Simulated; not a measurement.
**Al₂H₂ (triplet): wB97M-V, B2PLYP over vertical spin and charge gaps, def2-QZVPP**

How well do these functionals follow the top wave-function level for Al₂H₂ (triplet) over vertical spin and charge gaps?

Method: def2-QZVPP, all electrons in the functionals, frozen cores in the correlation of double hybrids and RPA; program: unnamed code, Gaussian basis.

Plan: wB97M-V, B2PLYP, at charge 0, triplet; charge 0, singlet; charge 0, quintet; charge 1, doublet; charge 1, quartet.

2 further runs of the same task are left out: 2 set aside as unsound or not needed.

## (1) The system

The geometry is a PBE0/def2-TZVP stationary point (not a proven minimum).

4 atoms, charge 0, spin multiplicity 3.

Atoms are counted from 1 here; the program's logs count them from 0.

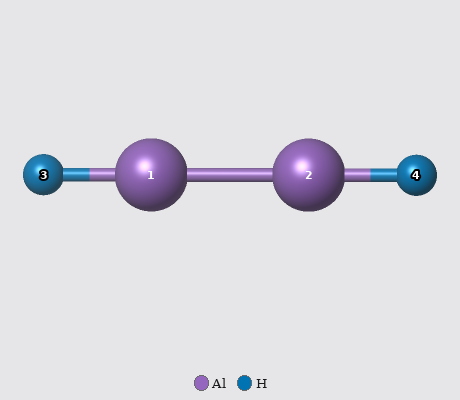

The structure; aluminium purple, hydrogen blue; atoms are numbered from 1 in the order of the file.

No dispersion term is added; wB97M-V holds VV10 nonlocal correlation.

The geometry shown and the zero of energy belong to the point charge 0, triplet. The yardstick, UCCSD(T), and other wave-function levels (R restricted, U unrestricted, valence and pair active spaces) come from earlier runs.

## (2) wB97M-V, charge 0, triplet

in.yaml reads:

```yaml
crystal:
  periodic: [false, false, false]
  atoms:
    - {symbol: Al, position_ang: [0.000000, 0.000000, 1.150006]}
    - {symbol: Al, position_ang: [0.000000, 0.000000, -1.150006]}
    - {symbol: H, position_ang: [0.000000, 0.000000, 2.724549]}
    - {symbol: H, position_ang: [0.000000, 0.000000, -2.724549]}
basis:
  gaussian: {orbitals: "def2-QZVPP.json"}
magnetization: {spin_polarized: true, initial_magnetization: 2}
hamiltonian: {xc: {name: wB97M-V}}
output: {orbitals: {seedname: orbitals}}
```

Launch:

```
$ dft run in.yaml --threads 1 --pin off --events-out ev --progress --plain --max-ram 2393MiB
```

Standard output:

```text
Functional definition: wB97M-V
  name "wB97M-V"
  cite "Mardirossian & Head-Gordon, J. Chem. Phys. 144, 214110 (2016) doi:10.1063/1.4952647"
  cite "Becke, J. Chem. Phys. 107, 8554 (1997) doi:10.1063/1.475007"
  cite "Vydrov & Van Voorhis, J. Chem. Phys. 133, 244103 (2010) doi:10.1063/1.3521275"
  # Of w^i u^j: cxij and so on, Table III.
  parameter omega = 0.3/bohr
  parameter cx = 0.15
  parameter cx01 = 1.007
  parameter cx10 = 0.259
  parameter css00 = 0.443
  parameter css04 = -1.437
  parameter css10 = -4.535
  parameter css20 = -3.390
  parameter css43 = 4.278
  parameter cos00 = 1.000
  parameter cos10 = 1.358
  parameter cos20 = 2.924
  parameter cos21 = -8.812
  parameter cos60 = -1.390
  parameter cos61 = 9.142
  parameter b = 6.0
  parameter c = 0.01
  gx(w, u) = 1 - cx + cx01*u + cx10*w
  gss(w, u) = css00 + css04*u^4 + css10*w + css20*w^2 + css43*w^4*u^3
  gos(w, u) = cos00 + cos10*w + (cos20 + cos21*u)*w^2 + (cos60 + cos61*u)*w^6
  exchange = spin_sum(e_x_unif_sr(omega)*gx(b97_w, b97_u_x)) + cx*exact_x_sr(omega) + exact_x_lr(omega)
  correlation = spin_sum(e_c_pw_mod_same_spin*gss(b97_w, b97_u_same))
      + integral(e_c_pw_mod_opposite_spin*gos(b97_w_opposite, b97_u_opposite)) + vv10(b, c)
848 factors; their error is unknown
232 factors; integrals over basis functions are off by at most 2.9e-5 eV
mean field evaluation 1: about -13222.6634 eV, gradient 5.9e0 eV
mean field evaluation 2: about -13223.0267 eV, gradient 1.4e0 eV
mean field evaluation 4: about -13223.0621 eV, gradient 1.5e-1 eV
mean field evaluation 8: about -13223.0668 eV, gradient 2.0e-2 eV
mean field evaluation 16: about -13223.0668 eV, gradient 5.9e-5 eV
mean field -13223.06684169 eV, -485.9387435157 hartree, gradient 5.9e-5 eV, S^2 2.002861; 0 other end points of the search recorded, 0 dependent functions left out
reference -13223.06689707 eV, -485.9387455507 hartree; 15, 13 occupied and 185, 187 virtual orbitals, 848 factors
Total energy: -13223.06689707 eV, -485.9387455507 hartree
```

Run time: 23 s. Hardware: 1 thread of Arm Neoverse V2, shared host; peak memory 0.57 GiB.

From the report: ⟨S²⟩ of the determinant 2.003 (pure triplet: 2.00).

## (3) wB97M-V, charge 0, singlet

in.yaml, as its differences from that of step 2:

```diff
@@ -9,3 +9,3 @@
   gaussian: {orbitals: "def2-QZVPP.json"}
-magnetization: {spin_polarized: true, initial_magnetization: 2}
+magnetization: {spin_polarized: true, initial_magnetization: 0}
 hamiltonian: {xc: {name: wB97M-V}}
```

Launched as before.

Standard output:

```text
Functional definition: wB97M-V
  name "wB97M-V"
  cite "Mardirossian & Head-Gordon, J. Chem. Phys. 144, 214110 (2016) doi:10.1063/1.4952647"
  cite "Becke, J. Chem. Phys. 107, 8554 (1997) doi:10.1063/1.475007"
  cite "Vydrov & Van Voorhis, J. Chem. Phys. 133, 244103 (2010) doi:10.1063/1.3521275"
  # Of w^i u^j: cxij and so on, Table III.
  parameter omega = 0.3/bohr
  parameter cx = 0.15
  parameter cx01 = 1.007
  parameter cx10 = 0.259
  parameter css00 = 0.443
  parameter css04 = -1.437
  parameter css10 = -4.535
  parameter css20 = -3.390
  parameter css43 = 4.278
  parameter cos00 = 1.000
  parameter cos10 = 1.358
  parameter cos20 = 2.924
  parameter cos21 = -8.812
  parameter cos60 = -1.390
  parameter cos61 = 9.142
  parameter b = 6.0
  parameter c = 0.01
  gx(w, u) = 1 - cx + cx01*u + cx10*w
  gss(w, u) = css00 + css04*u^4 + css10*w + css20*w^2 + css43*w^4*u^3
  gos(w, u) = cos00 + cos10*w + (cos20 + cos21*u)*w^2 + (cos60 + cos61*u)*w^6
  exchange = spin_sum(e_x_unif_sr(omega)*gx(b97_w, b97_u_x)) + cx*exact_x_sr(omega) + exact_x_lr(omega)
  correlation = spin_sum(e_c_pw_mod_same_spin*gss(b97_w, b97_u_same))
      + integral(e_c_pw_mod_opposite_spin*gos(b97_w_opposite, b97_u_opposite)) + vv10(b, c)
848 factors; their error is unknown
232 factors; integrals over basis functions are off by at most 2.9e-5 eV
mean field evaluation 1: about -13222.1038 eV, gradient 5.8e0 eV
mean field evaluation 2: about -13222.4590 eV, gradient 1.3e0 eV
mean field evaluation 4: about -13222.4907 eV, gradient 1.2e-1 eV
mean field evaluation 8: about -13222.4941 eV, gradient 7.7e-3 eV
mean field evaluation 16: about -13222.5400 eV, gradient 3.5e-1 eV
mean field evaluation 32: about -13222.4886 eV, gradient 1.6e-1 eV
mean field evaluation 64: about -13222.7998 eV, gradient 1.6e-5 eV
mean field -13222.79978767 eV, -485.9289294614 hartree, gradient 1.6e-5 eV, S^2 1.001554; 6 other end points of the search recorded, 0 dependent functions left out
reference -13222.79984242 eV, -485.9289314731 hartree; 14, 14 occupied and 186, 186 virtual orbitals, 848 factors
Total energy: -13222.79984242 eV, -485.9289314731 hartree
```

Wall time 94 s (1 thread of Arm Neoverse V2, shared host); peak memory 0.75 GiB.

From the report: ⟨S²⟩ of the determinant 1.002 (pure singlet: 0.00). The determinant is far from a pure spin state, so its energy mixes those of several spin states (harmless only where they are near-degenerate, as at dissociation).

From charge 0, triplet: +6.2 kcal/mol.

## (4) wB97M-V, charge 0, quintet

in.yaml, as its differences from that of step 3:

```diff
@@ -9,3 +9,3 @@
   gaussian: {orbitals: "def2-QZVPP.json"}
-magnetization: {spin_polarized: true, initial_magnetization: 0}
+magnetization: {spin_polarized: true, initial_magnetization: 4}
 hamiltonian: {xc: {name: wB97M-V}}
```

Same command.

Standard output:

```text
Functional definition: wB97M-V
  name "wB97M-V"
  cite "Mardirossian & Head-Gordon, J. Chem. Phys. 144, 214110 (2016) doi:10.1063/1.4952647"
  cite "Becke, J. Chem. Phys. 107, 8554 (1997) doi:10.1063/1.475007"
  cite "Vydrov & Van Voorhis, J. Chem. Phys. 133, 244103 (2010) doi:10.1063/1.3521275"
  # Of w^i u^j: cxij and so on, Table III.
  parameter omega = 0.3/bohr
  parameter cx = 0.15
  parameter cx01 = 1.007
  parameter cx10 = 0.259
  parameter css00 = 0.443
  parameter css04 = -1.437
  parameter css10 = -4.535
  parameter css20 = -3.390
  parameter css43 = 4.278
  parameter cos00 = 1.000
  parameter cos10 = 1.358
  parameter cos20 = 2.924
  parameter cos21 = -8.812
  parameter cos60 = -1.390
  parameter cos61 = 9.142
  parameter b = 6.0
  parameter c = 0.01
  gx(w, u) = 1 - cx + cx01*u + cx10*w
  gss(w, u) = css00 + css04*u^4 + css10*w + css20*w^2 + css43*w^4*u^3
  gos(w, u) = cos00 + cos10*w + (cos20 + cos21*u)*w^2 + (cos60 + cos61*u)*w^6
  exchange = spin_sum(e_x_unif_sr(omega)*gx(b97_w, b97_u_x)) + cx*exact_x_sr(omega) + exact_x_lr(omega)
  correlation = spin_sum(e_c_pw_mod_same_spin*gss(b97_w, b97_u_same))
      + integral(e_c_pw_mod_opposite_spin*gos(b97_w_opposite, b97_u_opposite)) + vv10(b, c)
848 factors; their error is unknown
232 factors; integrals over basis functions are off by at most 2.9e-5 eV
mean field evaluation 1: about -13217.9612 eV, gradient 5.6e0 eV
mean field evaluation 2: about -13218.3204 eV, gradient 1.6e0 eV
mean field evaluation 4: about -13218.4207 eV, gradient 5.0e-1 eV
mean field evaluation 8: about -13218.4401 eV, gradient 1.2e-1 eV
mean field evaluation 16: about -13218.4403 eV, gradient 9.0e-5 eV
mean field -13218.44025752 eV, -485.7687196833 hartree, gradient 7.6e-6 eV, S^2 6.004828; 2 other end points of the search recorded, 0 dependent functions left out
reference -13218.44031592 eV, -485.7687218292 hartree; 16, 12 occupied and 184, 188 virtual orbitals, 848 factors
Total energy: -13218.44031592 eV, -485.7687218292 hartree
```

Run time: 32 s. Hardware: 1 thread of Arm Neoverse V2, shared host; peak memory 0.56 GiB.

From the report: ⟨S²⟩ of the determinant 6.005 (pure quintet: 6.00).

From charge 0, triplet: +106.7 kcal/mol.

## (5) wB97M-V, charge 1, doublet

in.yaml, as its differences from that of step 4:

```diff
@@ -9,3 +9,4 @@
   gaussian: {orbitals: "def2-QZVPP.json"}
-magnetization: {spin_polarized: true, initial_magnetization: 4}
+total_charge: 1
+magnetization: {spin_polarized: true, initial_magnetization: 1}
 hamiltonian: {xc: {name: wB97M-V}}
```

Same command.

Standard output:

```text
Functional definition: wB97M-V
  name "wB97M-V"
  cite "Mardirossian & Head-Gordon, J. Chem. Phys. 144, 214110 (2016) doi:10.1063/1.4952647"
  cite "Becke, J. Chem. Phys. 107, 8554 (1997) doi:10.1063/1.475007"
  cite "Vydrov & Van Voorhis, J. Chem. Phys. 133, 244103 (2010) doi:10.1063/1.3521275"
  # Of w^i u^j: cxij and so on, Table III.
  parameter omega = 0.3/bohr
  parameter cx = 0.15
  parameter cx01 = 1.007
  parameter cx10 = 0.259
  parameter css00 = 0.443
  parameter css04 = -1.437
  parameter css10 = -4.535
  parameter css20 = -3.390
  parameter css43 = 4.278
  parameter cos00 = 1.000
  parameter cos10 = 1.358
  parameter cos20 = 2.924
  parameter cos21 = -8.812
  parameter cos60 = -1.390
  parameter cos61 = 9.142
  parameter b = 6.0
  parameter c = 0.01
  gx(w, u) = 1 - cx + cx01*u + cx10*w
  gss(w, u) = css00 + css04*u^4 + css10*w + css20*w^2 + css43*w^4*u^3
  gos(w, u) = cos00 + cos10*w + (cos20 + cos21*u)*w^2 + (cos60 + cos61*u)*w^6
  exchange = spin_sum(e_x_unif_sr(omega)*gx(b97_w, b97_u_x)) + cx*exact_x_sr(omega) + exact_x_lr(omega)
  correlation = spin_sum(e_c_pw_mod_same_spin*gss(b97_w, b97_u_same))
      + integral(e_c_pw_mod_opposite_spin*gos(b97_w_opposite, b97_u_opposite)) + vv10(b, c)
848 factors; their error is unknown
232 factors; integrals over basis functions are off by at most 2.9e-5 eV
mean field evaluation 1: about -13215.9105 eV, gradient 6.9e0 eV
mean field evaluation 2: about -13216.2843 eV, gradient 1.5e0 eV
mean field evaluation 4: about -13216.3122 eV, gradient 1.1e-1 eV
mean field evaluation 8: about -13216.3157 eV, gradient 1.5e-2 eV
mean field evaluation 16: about -13216.3157 eV, gradient 5.9e-5 eV
mean field -13216.31573759 eV, -485.6906450159 hartree, gradient 5.9e-5 eV, S^2 0.751135; 0 other end points of the search recorded, 0 dependent functions left out
reference -13216.31580031 eV, -485.6906473208 hartree; 14, 13 occupied and 186, 187 virtual orbitals, 848 factors
Total energy: -13216.31580031 eV, -485.6906473208 hartree
```

Wall time 22 s (1 thread of Arm Neoverse V2, shared host); peak memory 0.57 GiB.

From the report: ⟨S²⟩ of the determinant 0.751 (pure doublet: 0.75).

From charge 0, triplet: +155.7 kcal/mol.

## (6) wB97M-V, charge 1, quartet

in.yaml, as its differences from that of step 5:

```diff
@@ -10,3 +10,3 @@
 total_charge: 1
-magnetization: {spin_polarized: true, initial_magnetization: 1}
+magnetization: {spin_polarized: true, initial_magnetization: 3}
 hamiltonian: {xc: {name: wB97M-V}}
```

The command is unchanged.

Standard output:

```text
Functional definition: wB97M-V
  name "wB97M-V"
  cite "Mardirossian & Head-Gordon, J. Chem. Phys. 144, 214110 (2016) doi:10.1063/1.4952647"
  cite "Becke, J. Chem. Phys. 107, 8554 (1997) doi:10.1063/1.475007"
  cite "Vydrov & Van Voorhis, J. Chem. Phys. 133, 244103 (2010) doi:10.1063/1.3521275"
  # Of w^i u^j: cxij and so on, Table III.
  parameter omega = 0.3/bohr
  parameter cx = 0.15
  parameter cx01 = 1.007
  parameter cx10 = 0.259
  parameter css00 = 0.443
  parameter css04 = -1.437
  parameter css10 = -4.535
  parameter css20 = -3.390
  parameter css43 = 4.278
  parameter cos00 = 1.000
  parameter cos10 = 1.358
  parameter cos20 = 2.924
  parameter cos21 = -8.812
  parameter cos60 = -1.390
  parameter cos61 = 9.142
  parameter b = 6.0
  parameter c = 0.01
  gx(w, u) = 1 - cx + cx01*u + cx10*w
  gss(w, u) = css00 + css04*u^4 + css10*w + css20*w^2 + css43*w^4*u^3
  gos(w, u) = cos00 + cos10*w + (cos20 + cos21*u)*w^2 + (cos60 + cos61*u)*w^6
  exchange = spin_sum(e_x_unif_sr(omega)*gx(b97_w, b97_u_x)) + cx*exact_x_sr(omega) + exact_x_lr(omega)
  correlation = spin_sum(e_c_pw_mod_same_spin*gss(b97_w, b97_u_same))
      + integral(e_c_pw_mod_opposite_spin*gos(b97_w_opposite, b97_u_opposite)) + vv10(b, c)
848 factors; their error is unknown
232 factors; integrals over basis functions are off by at most 2.9e-5 eV
mean field evaluation 1: about -13212.2336 eV, gradient 6.1e0 eV
mean field evaluation 2: about -13212.7377 eV, gradient 3.0e0 eV
mean field evaluation 4: about -13212.8594 eV, gradient 4.7e-1 eV
mean field evaluation 8: about -13212.8725 eV, gradient 3.9e-2 eV
mean field evaluation 16: about -13212.8757 eV, gradient 3.1e-5 eV
mean field -13212.87565098 eV, -485.5642241646 hartree, gradient 3.1e-5 eV, S^2 3.758169; 0 other end points of the search recorded, 0 dependent functions left out
reference -13212.87571204 eV, -485.5642264087 hartree; 15, 12 occupied and 185, 188 virtual orbitals, 848 factors
Total energy: -13212.87571204 eV, -485.5642264087 hartree
```

It took 22 s on 1 thread of Arm Neoverse V2, shared host; peak memory 0.56 GiB.

From the report: ⟨S²⟩ of the determinant 3.758 (pure quartet: 3.75).

From charge 0, triplet: +235.0 kcal/mol.

[end of part 1 of 2]
